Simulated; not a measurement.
# Migration path: V_Ca in CaSeO₃

A Ca vacancy in CaSeO₃ (P2₁/c), in a supercell of 40 atoms with charge −2. A path for a Ca atom between two relaxed sites was found by the nudged elastic band method with five images, the highest of which climbs to the saddle (r²SCAN). Points are images; the line only guides the eye.

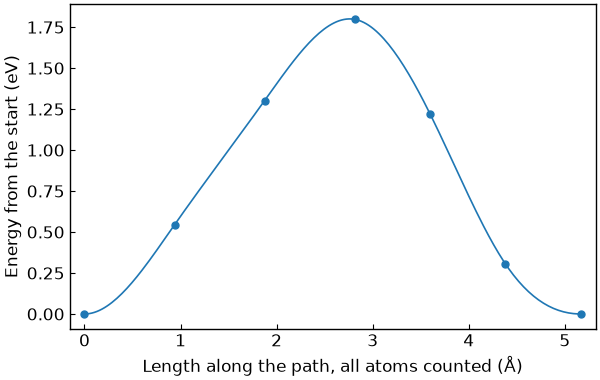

The barrier is 1.80 eV, the same both ways to within 0.01 eV. At the highest image the moving Ca atom is 2.12 Å from its nearest neighbour, an O atom, against 2.27 Å at the start. With an assumed attempt frequency of 10¹³ per second, that means about 0.0079 hops per second at 600 K. Charged cells stand in a uniform background. The host's structure is taken as given; whether CaSeO₃ has it at room conditions isn't tested.

Values given without a source come from calculations.

Run time: 12 min on 4 threads of Arm Neoverse V2, shared host (nudged elastic band, r2SCAN, Ca7Se8O24, 39 atoms, charge -2, k-mesh 1×1×1, cutoff 500 eV).
